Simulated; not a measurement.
# BP: simulated valence spectra at two photon energies

BP in the cubic space group F4̄3m, a = 4.538 Å. Calculated with the LDA functional (a plane-wave cutoff of 420 eV and 10 × 10 × 10 k-points); the density of states was taken on 18 × 18 × 18 k-points. Each shell's density of states is weighted with its atomic cross section and its angular factor (unpolarised light, analyser at 90°) and broadened (Gaussian of 0.3 eV, Lorentzian of 0.2 eV growing by 0.08 eV per eV of depth).

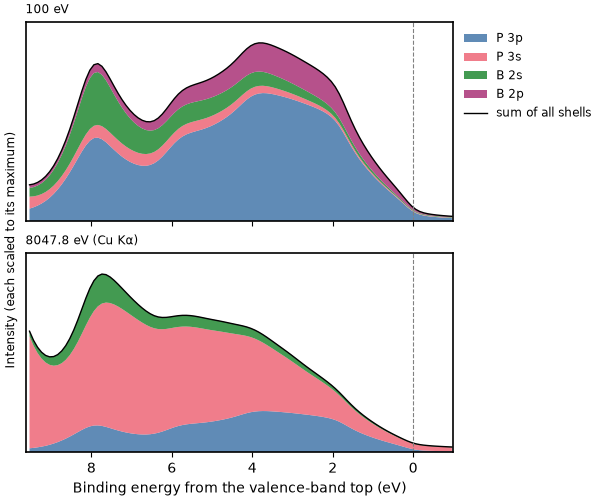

At 100 eV the plotted intensity is mainly P 3p (65 %) with B 2s (15 %) and B 2p (13 %). At 8047.8 eV the plotted intensity is mainly P 3s (67 %) with P 3p (23 %). The share of P 3s grows the most on going to the higher photon energy. Between 100 and 8047.8 eV the cross section per electron falls by a factor of 210000 for P 3p and of 9100 for P 3s. Another strong line lies outside the plot: P 3s at 11.5 eV.

Measured spectra hold satellites and a background too, and their peaks are shifted by self-energy effects.

The run (SCF, bands and DOS, LDA, BP, 2 atoms, k-mesh 10×10×10, cutoff 420 eV, dense mesh 18×18×18) took 4.1 s on 2 threads of Arm Neoverse V1, shared host.
